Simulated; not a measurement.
# AsNH₂ (singlet): PBE, BLYP, r2SCAN, B97M-V, PBE0, B3LYP, wB97M-V, B2PLYP over vertical spin and charge gaps, def2-QZVPP

How well do these functionals follow the top wave-function level for AsNH₂ (singlet) over vertical spin and charge gaps?

Method: def2-QZVPP, all electrons in the functionals, frozen cores in the correlation of double hybrids and RPA; program: unnamed code, Gaussian basis.

To be run: PBE, BLYP, r2SCAN, B97M-V, PBE0, B3LYP, wB97M-V, B2PLYP, at charge 0, singlet; charge 0, triplet; charge 1, doublet (not every functional at every point).

6 further runs of the same task are left out: 1 that didn't finish, 5 set aside as unsound or not needed.

## 1. The system

The geometry is a PBE0/def2-TZVP stationary point (not a proven minimum). No spin-orbit coupling is included. The filled d shell of As may be among the frozen orbitals whatever the setting's name suggests.

4 atoms, charge 0, spin multiplicity 1.

Atoms are counted from 1 here; the program's logs count them from 0.

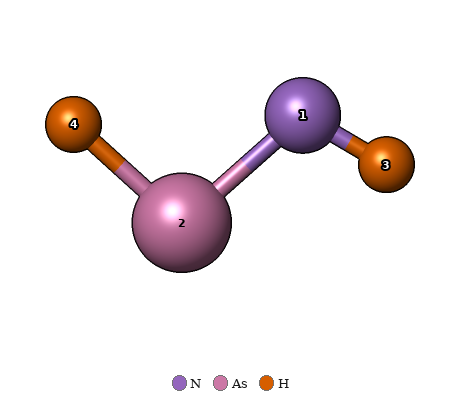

The geometry (nitrogen purple, arsenic pink, hydrogen orange); atoms are numbered from 1 in the order of the file.

No dispersion term is added; B97M-V, wB97M-V hold VV10 nonlocal correlation. B3LYP takes the VWN-RPA correlation.

The geometry shown and the zero of energy belong to the point charge 0, singlet. The yardstick, RCCSD(T), and other wave-function levels (R restricted, U unrestricted, valence and pair active spaces) come from earlier runs.

## 2. PBE, charge 0, singlet

The input, in.yaml:

```yaml
crystal:
  periodic: [false, false, false]
  atoms:
    - {symbol: N, position_ang: [0.000000, -0.192499, 1.410534]}
    - {symbol: As, position_ang: [0.000000, 0.045672, -0.279892]}
    - {symbol: H, position_ang: [0.000000, 0.728725, 1.856112]}
    - {symbol: H, position_ang: [0.000000, -1.448580, -0.652630]}
basis:
  gaussian: {orbitals: "def2-QZVPP.json"}
magnetization: {spin_polarized: true, initial_magnetization: 0}
hamiltonian: {xc: {name: PBE}}
output: {orbitals: {seedname: orbitals}}
```

Launch:

```
$ dft run in.yaml --threads 1 --pin off --events-out ev --progress --plain --max-ram 2393MiB
```

The program printed:

```text
Functional definition: PBE
  name "PBE"
  cite "Perdew, Burke & Ernzerhof, Phys. Rev. Lett. 77, 3865 (1996) doi:10.1103/PhysRevLett.77.3865"
  parent pbe
  parameter kappa = 0.804
  parameter beta = 0.06672455060314922
  exchange = pbe_x(kappa = kappa, mu = beta*pi^2/3)
  correlation = pbe_c(beta = beta)
790 factors; their error is unknown
mean field evaluation 1: about -62339.0640 eV, gradient 6.0e1 eV
mean field evaluation 2: about -62213.1702 eV, gradient 1.3e2 eV
mean field evaluation 4: about -62353.4080 eV, gradient 1.0e1 eV
mean field evaluation 8: about -62353.8365 eV, gradient 1.3e-1 eV
mean field evaluation 16: about -62353.8339 eV, gradient 2.3e-4 eV
mean field -62353.83394770 eV, -2291.4611326313 hartree, gradient 5.2e-5 eV, S^2 0.000000; 0 other end points of the search recorded, 0 dependent functions left out
reference -62353.83398168 eV, -2291.4611338802 hartree; 21, 21 occupied and 185, 185 virtual orbitals, 790 factors
Total energy: -62353.83398168 eV, -2291.4611338802 hartree
```

Run time: 4.4 s. Hardware: 1 thread of Arm Neoverse V2, shared host.

From the report: ⟨S²⟩ of the determinant 0.000 (pure singlet: 0.00).

## 3. PBE, charge 1, doublet

Changes to in.yaml since step 2:

```diff
@@ -9,3 +9,4 @@
   gaussian: {orbitals: "def2-QZVPP.json"}
-magnetization: {spin_polarized: true, initial_magnetization: 0}
+total_charge: 1
+magnetization: {spin_polarized: true, initial_magnetization: 1}
 hamiltonian: {xc: {name: PBE}}
```

Same command.

The program printed:

```text
Functional definition: PBE
  name "PBE"
  cite "Perdew, Burke & Ernzerhof, Phys. Rev. Lett. 77, 3865 (1996) doi:10.1103/PhysRevLett.77.3865"
  parent pbe
  parameter kappa = 0.804
  parameter beta = 0.06672455060314922
  exchange = pbe_x(kappa = kappa, mu = beta*pi^2/3)
  correlation = pbe_c(beta = beta)
790 factors; their error is unknown
mean field evaluation 1: about -62310.3526 eV, gradient 9.0e1 eV
mean field evaluation 2: about -62118.5392 eV, gradient 1.5e2 eV
mean field evaluation 4: about -62343.2785 eV, gradient 1.8e1 eV
mean field evaluation 8: about -62344.3120 eV, gradient 2.5e-1 eV
mean field evaluation 16: about -62344.3094 eV, gradient 3.1e-3 eV
mean field evaluation 32: about -62344.0242 eV, gradient 7.1e0 eV
mean field -62344.30940006 eV, -2291.1111119616 hartree, gradient 7.1e-5 eV, S^2 0.757124; 3 other end points of the search recorded, 0 dependent functions left out
reference -62344.30943443 eV, -2291.1111132245 hartree; 21, 20 occupied and 185, 186 virtual orbitals, 790 factors
Total energy: -62344.30943443 eV, -2291.1111132245 hartree
```

Wall time 10 s (1 thread of Arm Neoverse V2, shared host); peak memory 0.37 GiB.

From the report: ⟨S²⟩ of the determinant 0.757 (pure doublet: 0.75).

From charge 0, singlet: +919.0 kJ/mol.

## 4. BLYP, charge 0, singlet

Changes to in.yaml since step 3:

```diff
@@ -9,5 +9,3 @@
   gaussian: {orbitals: "def2-QZVPP.json"}
-total_charge: 1
-magnetization: {spin_polarized: true, initial_magnetization: 1}
-hamiltonian: {xc: {name: PBE}}
-output: {orbitals: {seedname: orbitals}}
+magnetization: {spin_polarized: true, initial_magnetization: 0}
+hamiltonian: {xc: {name: BLYP}}
```

The command is unchanged.

The program printed:

```text
Functional definition: BLYP
  name "BLYP"
  cite "Becke, Phys. Rev. A 38, 3098 (1988) doi:10.1103/PhysRevA.38.3098"
  cite "Lee, Yang & Parr, Phys. Rev. B 37, 785 (1988) doi:10.1103/PhysRevB.37.785"
  parameter beta = 0.0042
  parameter a = 0.04918
  parameter b = 0.132
  parameter c = 0.2533
  parameter d = 0.349
  exchange = b88_x(beta = beta)
  correlation = lyp_c(a = a, b = b, c = c, d = d)
790 factors; their error is unknown
mean field evaluation 1: about -62349.6504 eV, gradient 6.3e1 eV
mean field evaluation 2: about -62217.7137 eV, gradient 1.3e2 eV
mean field evaluation 4: about -62365.3353 eV, gradient 1.1e1 eV
mean field evaluation 8: about -62365.8419 eV, gradient 1.7e-1 eV
mean field evaluation 16: about -62365.8395 eV, gradient 1.7e-4 eV
mean field -62365.83952381 eV, -2291.9023294157 hartree, gradient 1.3e-5 eV, S^2 0.000000; 0 other end points of the search recorded, 0 dependent functions left out
reference -62365.83979769 eV, -2291.9023394804 hartree; 21, 21 occupied and 185, 185 virtual orbitals, 790 factors
Total energy: -62365.83979769 eV, -2291.9023394804 hartree
```

It took 4.4 s on 1 thread of Arm Neoverse V2, shared host.

From the report: ⟨S²⟩ of the determinant 0.000 (pure singlet: 0.00).

## 5. BLYP, charge 1, doublet

Changes to in.yaml since step 4:

```diff
@@ -9,3 +9,4 @@
   gaussian: {orbitals: "def2-QZVPP.json"}
-magnetization: {spin_polarized: true, initial_magnetization: 0}
+total_charge: 1
+magnetization: {spin_polarized: true, initial_magnetization: 1}
 hamiltonian: {xc: {name: BLYP}}
```

Launched as before.

The program printed:

```text
Functional definition: BLYP
  name "BLYP"
  cite "Becke, Phys. Rev. A 38, 3098 (1988) doi:10.1103/PhysRevA.38.3098"
  cite "Lee, Yang & Parr, Phys. Rev. B 37, 785 (1988) doi:10.1103/PhysRevB.37.785"
  parameter beta = 0.0042
  parameter a = 0.04918
  parameter b = 0.132
  parameter c = 0.2533
  parameter d = 0.349
  exchange = b88_x(beta = beta)
  correlation = lyp_c(a = a, b = b, c = c, d = d)
790 factors; their error is unknown
mean field evaluation 1: about -62320.4087 eV, gradient 9.3e1 eV
mean field evaluation 2: about -62123.9034 eV, gradient 1.5e2 eV
mean field evaluation 4: about -62355.1360 eV, gradient 2.0e1 eV
mean field evaluation 8: about -62356.4095 eV, gradient 2.4e-1 eV
mean field evaluation 16: about -62356.4072 eV, gradient 3.1e-3 eV
mean field evaluation 32: about -62355.6864 eV, gradient 2.3e0 eV
mean field -62356.40715684 eV, -2291.5556963229 hartree, gradient 2.0e-5 eV, S^2 0.757375; 3 other end points of the search recorded, 0 dependent functions left out
reference -62356.40742299 eV, -2291.5557061039 hartree; 21, 20 occupied and 185, 186 virtual orbitals, 790 factors
Total energy: -62356.40742299 eV, -2291.5557061039 hartree
```

It took 11 s on 1 thread of Arm Neoverse V2, shared host; peak memory 0.37 GiB.

From the report: ⟨S²⟩ of the determinant 0.757 (pure doublet: 0.75).

From charge 0, singlet: +910.1 kJ/mol.

## 6. r2SCAN, charge 0, singlet

Changes to in.yaml since step 5:

```diff
@@ -9,4 +9,3 @@
   gaussian: {orbitals: "def2-QZVPP.json"}
-total_charge: 1
-magnetization: {spin_polarized: true, initial_magnetization: 1}
-hamiltonian: {xc: {name: BLYP}}
+magnetization: {spin_polarized: true, initial_magnetization: 0}
+hamiltonian: {xc: {name: r2SCAN}}
```

Launched as before.

The program printed:

```text
Functional definition: r2SCAN
  name "r2SCAN"
  cite "Furness, Kaplan, Ning, Perdew & Sun, J. Phys. Chem. Lett. 11, 8208 (2020) doi:10.1021/acs.jpclett.0c02405"
  cite "Furness, Kaplan, Ning, Perdew & Sun, J. Phys. Chem. Lett. 11, 9248 (2020) doi:10.1021/acs.jpclett.0c03077"
  parent r2scan
  parameter k0 = 0.174
  parameter k1 = 0.065
  parameter a1 = 4.9479
  exchange = r2scan_x(k0 = k0, k1 = k1, a1 = a1)
  correlation = r2scan_c
790 factors; their error is unknown
mean field evaluation 1: about -62351.1419 eV, gradient 5.4e1 eV
mean field evaluation 2: about -62245.1227 eV, gradient 1.2e2 eV
mean field evaluation 4: about -62363.2238 eV, gradient 7.1e0 eV
mean field evaluation 8: about -62363.4303 eV, gradient 1.9e-1 eV
mean field evaluation 16: about -62363.4258 eV, gradient 1.5e-4 eV
mean field -62363.42583721 eV, -2291.8136280692 hartree, gradient 1.3e-5 eV, S^2 0.000000; 2 other end points of the search recorded, 0 dependent functions left out
reference -62363.42585006 eV, -2291.8136285413 hartree; 21, 21 occupied and 185, 185 virtual orbitals, 790 factors
Total energy: -62363.42585006 eV, -2291.8136285413 hartree
```

Wall time 12 s (1 thread of Arm Neoverse V2, shared host); peak memory 0.26 GiB.

From the report: ⟨S²⟩ of the determinant 0.000 (pure singlet: 0.00).

## 7. r2SCAN, charge 1, doublet

Changes to in.yaml since step 6:

```diff
@@ -9,3 +9,4 @@
   gaussian: {orbitals: "def2-QZVPP.json"}
-magnetization: {spin_polarized: true, initial_magnetization: 0}
+total_charge: 1
+magnetization: {spin_polarized: true, initial_magnetization: 1}
 hamiltonian: {xc: {name: r2SCAN}}
```

Launched as before.

The program printed:

```text
Functional definition: r2SCAN
  name "r2SCAN"
  cite "Furness, Kaplan, Ning, Perdew & Sun, J. Phys. Chem. Lett. 11, 8208 (2020) doi:10.1021/acs.jpclett.0c02405"
  cite "Furness, Kaplan, Ning, Perdew & Sun, J. Phys. Chem. Lett. 11, 9248 (2020) doi:10.1021/acs.jpclett.0c03077"
  parent r2scan
  parameter k0 = 0.174
  parameter k1 = 0.065
  parameter a1 = 4.9479
  exchange = r2scan_x(k0 = k0, k1 = k1, a1 = a1)
  correlation = r2scan_c
790 factors; their error is unknown
mean field evaluation 1: about -62324.3975 eV, gradient 8.2e1 eV
mean field evaluation 2: about -62191.9538 eV, gradient 1.4e2 eV
mean field evaluation 4: about -62353.2274 eV, gradient 1.4e1 eV
mean field evaluation 8: about -62353.8362 eV, gradient 6.7e-1 eV
mean field evaluation 16: about -62353.8399 eV, gradient 1.4e-2 eV
mean field evaluation 32: about -62353.7939 eV, gradient 1.1e0 eV
mean field -62353.83991758 eV, -2291.4613520203 hartree, gradient 2.9e-5 eV, S^2 0.777848; 3 other end points of the search recorded, 0 dependent functions left out
reference -62353.83993011 eV, -2291.4613524809 hartree; 21, 20 occupied and 185, 186 virtual orbitals, 790 factors
Total energy: -62353.83993011 eV, -2291.4613524809 hartree
```

It took 18 s on 1 thread of Arm Neoverse V2, shared host; peak memory 0.39 GiB.

From the report: ⟨S²⟩ of the determinant 0.778 (pure doublet: 0.75).

From charge 0, singlet: +924.9 kJ/mol.

## 8. B97M-V, charge 0, singlet

Changes to in.yaml since step 7:

```diff
@@ -9,4 +9,3 @@
   gaussian: {orbitals: "def2-QZVPP.json"}
-total_charge: 1
-magnetization: {spin_polarized: true, initial_magnetization: 1}
-hamiltonian: {xc: {name: r2SCAN}}
+magnetization: {spin_polarized: true, initial_magnetization: 0}
+hamiltonian: {xc: {name: B97M-V}}
```

The command is unchanged.

The program printed:

```text
Functional definition: B97M-V
  name "B97M-V"
  cite "Mardirossian & Head-Gordon, J. Chem. Phys. 142, 074111 (2015) doi:10.1063/1.4907719"
  cite "Becke, J. Chem. Phys. 107, 8554 (1997) doi:10.1063/1.475007"
  cite "Vydrov & Van Voorhis, J. Chem. Phys. 133, 244103 (2010) doi:10.1063/1.3521275"
  # Of w^i u^j: cxij and so on, Table III.
  parameter cx00 = 1.000
  parameter cx01 = 1.308
  parameter cx02 = 1.901
  parameter cx10 = 0.416
  parameter cx11 = 3.070
  parameter css00 = 1.000
  parameter css02 = -1.855
  parameter css10 = -5.668
  parameter css32 = -20.497
  parameter css42 = -20.364
  parameter cos00 = 1.000
  parameter cos01 = 1.573
  parameter cos03 = -6.298
  parameter cos10 = 2.535
  parameter cos32 = -6.427
  parameter b = 6.0
  parameter c = 0.01
  gx(w, u) = cx00 + cx01*u + cx02*u^2 + (cx10 + cx11*u)*w
  gss(w, u) = css00 + css02*u^2 + css10*w + (css32*w^3 + css42*w^4)*u^2
  gos(w, u) = cos00 + cos01*u + cos03*u^3 + cos10*w + cos32*w^3*u^2
  exchange = spin_sum(e_x_unif_s*gx(b97_w, b97_u_x))
  correlation = spin_sum(e_c_pw_mod_same_spin*gss(b97_w, b97_u_same))
      + integral(e_c_pw_mod_opposite_spin*gos(b97_w_opposite, b97_u_opposite)) + vv10(b, c)
790 factors; their error is unknown
mean field evaluation 1: about -62340.9555 eV, gradient 5.3e1 eV
mean field evaluation 2: about -62236.9102 eV, gradient 1.2e2 eV
mean field evaluation 4: about -62352.8173 eV, gradient 7.0e0 eV
mean field evaluation 8: about -62353.0037 eV, gradient 2.0e-1 eV
mean field evaluation 16: about -62352.9991 eV, gradient 2.9e-4 eV
mean field -62352.99908010 eV, -2291.4304518129 hartree, gradient 2.3e-5 eV, S^2 0.000000; 2 other end points of the search recorded, 0 dependent functions left out
reference -62352.99912957 eV, -2291.4304536309 hartree; 21, 21 occupied and 185, 185 virtual orbitals, 790 factors
Total energy: -62352.99912957 eV, -2291.4304536309 hartree
```

Run time: 21 s. Hardware: 1 thread of Arm Neoverse V2, shared host; peak memory 0.32 GiB.

From the report: ⟨S²⟩ of the determinant 0.000 (pure singlet: 0.00).

## 9. B97M-V, charge 1, doublet

Changes to in.yaml since step 8:

```diff
@@ -9,3 +9,4 @@
   gaussian: {orbitals: "def2-QZVPP.json"}
-magnetization: {spin_polarized: true, initial_magnetization: 0}
+total_charge: 1
+magnetization: {spin_polarized: true, initial_magnetization: 1}
 hamiltonian: {xc: {name: B97M-V}}
```

Launched as before.

The program printed:

```text
Functional definition: B97M-V
  name "B97M-V"
  cite "Mardirossian & Head-Gordon, J. Chem. Phys. 142, 074111 (2015) doi:10.1063/1.4907719"
  cite "Becke, J. Chem. Phys. 107, 8554 (1997) doi:10.1063/1.475007"
  cite "Vydrov & Van Voorhis, J. Chem. Phys. 133, 244103 (2010) doi:10.1063/1.3521275"
  # Of w^i u^j: cxij and so on, Table III.
  parameter cx00 = 1.000
  parameter cx01 = 1.308
  parameter cx02 = 1.901
  parameter cx10 = 0.416
  parameter cx11 = 3.070
  parameter css00 = 1.000
  parameter css02 = -1.855
  parameter css10 = -5.668
  parameter css32 = -20.497
  parameter css42 = -20.364
  parameter cos00 = 1.000
  parameter cos01 = 1.573
  parameter cos03 = -6.298
  parameter cos10 = 2.535
  parameter cos32 = -6.427
  parameter b = 6.0
  parameter c = 0.01
  gx(w, u) = cx00 + cx01*u + cx02*u^2 + (cx10 + cx11*u)*w
  gss(w, u) = css00 + css02*u^2 + css10*w + (css32*w^3 + css42*w^4)*u^2
  gos(w, u) = cos00 + cos01*u + cos03*u^3 + cos10*w + cos32*w^3*u^2
  exchange = spin_sum(e_x_unif_s*gx(b97_w, b97_u_x))
  correlation = spin_sum(e_c_pw_mod_same_spin*gss(b97_w, b97_u_same))
      + integral(e_c_pw_mod_opposite_spin*gos(b97_w_opposite, b97_u_opposite)) + vv10(b, c)
790 factors; their error is unknown
mean field evaluation 1: about -62314.9990 eV, gradient 7.9e1 eV
mean field evaluation 2: about -62181.1495 eV, gradient 1.4e2 eV
mean field evaluation 4: about -62342.8348 eV, gradient 1.3e1 eV
mean field evaluation 8: about -62343.3496 eV, gradient 4.0e-1 eV
mean field evaluation 16: about -62343.3503 eV, gradient 3.2e-3 eV
mean field -62343.35027039 eV, -2291.0758645961 hartree, gradient 4.9e-5 eV, S^2 0.765851; 1 other end points of the search recorded, 0 dependent functions left out
reference -62343.35032027 eV, -2291.0758664292 hartree; 21, 20 occupied and 185, 186 virtual orbitals, 790 factors
Total energy: -62343.35032027 eV, -2291.0758664292 hartree
```

It took 22 s on 1 thread of Arm Neoverse V2, shared host; peak memory 0.32 GiB.

From the report: ⟨S²⟩ of the determinant 0.766 (pure doublet: 0.75).

From charge 0, singlet: +931.0 kJ/mol.

## 10. PBE0, charge 0, singlet

Changes to in.yaml since step 9:

```diff
@@ -9,4 +9,4 @@
   gaussian: {orbitals: "def2-QZVPP.json"}
-total_charge: 1
-magnetization: {spin_polarized: true, initial_magnetization: 1}
-hamiltonian: {xc: {name: B97M-V}}
+magnetization: {spin_polarized: true, initial_magnetization: 0}
+hamiltonian: {xc: {name: PBE0}}
+output: {orbitals: {seedname: orbitals}}
```

Launched as before.

The program printed:

```text
Functional definition: PBE0
  name "PBE0"
  cite "Adamo & Barone, J. Chem. Phys. 110, 6158 (1999) doi:10.1063/1.478522"
  cite "Perdew, Burke & Ernzerhof, Phys. Rev. Lett. 77, 3865 (1996) doi:10.1103/PhysRevLett.77.3865"
  parent pbe
  parameter a = 0.25
  parameter kappa = 0.804
  parameter beta = 0.06672455060314922
  exchange = (1 - a)*pbe_x(kappa = kappa, mu = beta*pi^2/3) + a*exact_x
  correlation = pbe_c(beta = beta)
859 factors; their error is unknown
mean field evaluation 1: about -62345.2541 eV, gradient 4.9e1 eV
mean field evaluation 2: about -62276.7251 eV, gradient 1.1e2 eV
mean field evaluation 4: about -62355.1090 eV, gradient 4.0e0 eV
mean field evaluation 8: about -62355.1665 eV, gradient 5.2e-2 eV
mean field evaluation 16: about -62355.3079 eV, gradient 1.2e-5 eV
mean field -62355.30785767 eV, -2291.5152978236 hartree, gradient 1.2e-5 eV, S^2 0.000000; 2 other end points of the search recorded, 0 dependent functions left out
reference -62355.30788283 eV, -2291.5152987482 hartree; 21, 21 occupied and 185, 185 virtual orbitals, 859 factors
Total energy: -62355.30788283 eV, -2291.5152987482 hartree
```

Run time: 8 s. Hardware: 1 thread of Arm Neoverse V2, shared host; peak memory 0.43 GiB.

From the report: ⟨S²⟩ of the determinant 0.000 (pure singlet: 0.00).

## 11. PBE0, charge 1, doublet

Changes to in.yaml since step 10:

```diff
@@ -9,3 +9,4 @@
   gaussian: {orbitals: "def2-QZVPP.json"}
-magnetization: {spin_polarized: true, initial_magnetization: 0}
+total_charge: 1
+magnetization: {spin_polarized: true, initial_magnetization: 1}
 hamiltonian: {xc: {name: PBE0}}
```

Same command.

The program printed:

```text
Functional definition: PBE0
  name "PBE0"
  cite "Adamo & Barone, J. Chem. Phys. 110, 6158 (1999) doi:10.1063/1.478522"
  cite "Perdew, Burke & Ernzerhof, Phys. Rev. Lett. 77, 3865 (1996) doi:10.1103/PhysRevLett.77.3865"
  parent pbe
  parameter a = 0.25
  parameter kappa = 0.804
  parameter beta = 0.06672455060314922
  exchange = (1 - a)*pbe_x(kappa = kappa, mu = beta*pi^2/3) + a*exact_x
  correlation = pbe_c(beta = beta)
859 factors; their error is unknown
mean field evaluation 1: about -62319.8241 eV, gradient 7.7e1 eV
mean field evaluation 2: about -62204.7272 eV, gradient 1.3e2 eV
mean field evaluation 4: about -62344.9245 eV, gradient 1.2e1 eV
mean field evaluation 8: about -62345.5232 eV, gradient 4.4e-1 eV
mean field evaluation 16: about -62345.6720 eV, gradient 1.4e-2 eV
mean field evaluation 32: about -62343.8965 eV, gradient 8.1e0 eV
mean field -62345.67199401 eV, -2291.1611863658 hartree, gradient 3.6e-5 eV, S^2 0.778366; 3 other end points of the search recorded, 0 dependent functions left out
reference -62345.67201958 eV, -2291.1611873052 hartree; 21, 20 occupied and 185, 186 virtual orbitals, 859 factors
Total energy: -62345.67201958 eV, -2291.1611873052 hartree
```

It took 12 s on 1 thread of Arm Neoverse V2, shared host; peak memory 0.43 GiB.

From the report: ⟨S²⟩ of the determinant 0.778 (pure doublet: 0.75).

From charge 0, singlet: +929.7 kJ/mol.

## 12. B3LYP, charge 0, singlet

Changes to in.yaml since step 11:

```diff
@@ -9,5 +9,3 @@
   gaussian: {orbitals: "def2-QZVPP.json"}
-total_charge: 1
-magnetization: {spin_polarized: true, initial_magnetization: 1}
-hamiltonian: {xc: {name: PBE0}}
-output: {orbitals: {seedname: orbitals}}
+magnetization: {spin_polarized: true, initial_magnetization: 0}
+hamiltonian: {xc: {name: B3LYP}}
```

The command is unchanged.

The program printed:

```text
Functional definition: B3LYP
  name "B3LYP"
  cite "Stephens, Devlin, Chabalowski & Frisch, J. Phys. Chem. 98, 11623 (1994) doi:10.1021/j100096a001"
  cite "Becke, Phys. Rev. A 38, 3098 (1988) doi:10.1103/PhysRevA.38.3098"
  cite "Lee, Yang & Parr, Phys. Rev. B 37, 785 (1988) doi:10.1103/PhysRevB.37.785"
  cite "Vosko, Wilk & Nusair, Can. J. Phys. 58, 1200 (1980) doi:10.1139/p80-159"
  parameter a0 = 0.2
  parameter ax = 0.72
  parameter ac = 0.81
  exchange = (1 - a0 - ax)*slater_x + ax*b88_x + a0*exact_x
  correlation = (1 - ac)*vwn_rpa_c + ac*lyp_c
832 factors; their error is unknown
mean field evaluation 1: about -62353.9597 eV, gradient 5.4e1 eV
mean field evaluation 2: about -62263.3033 eV, gradient 1.2e2 eV
mean field evaluation 4: about -62365.6325 eV, gradient 5.2e0 eV
mean field evaluation 8: about -62365.7326 eV, gradient 8.9e-2 eV
mean field evaluation 16: about -62365.8451 eV, gradient 5.0e-6 eV
mean field -62365.84507423 eV, -2291.9025333898 hartree, gradient 5.1e-6 eV, S^2 0.000000; 2 other end points of the search recorded, 0 dependent functions left out
reference -62365.84527716 eV, -2291.9025408476 hartree; 21, 21 occupied and 185, 185 virtual orbitals, 832 factors
Total energy: -62365.84527716 eV, -2291.9025408476 hartree
```

It took 8 s on 1 thread of Arm Neoverse V2, shared host; peak memory 0.43 GiB.

From the report: ⟨S²⟩ of the determinant 0.000 (pure singlet: 0.00).

(Part 1 of 2 ends here.)
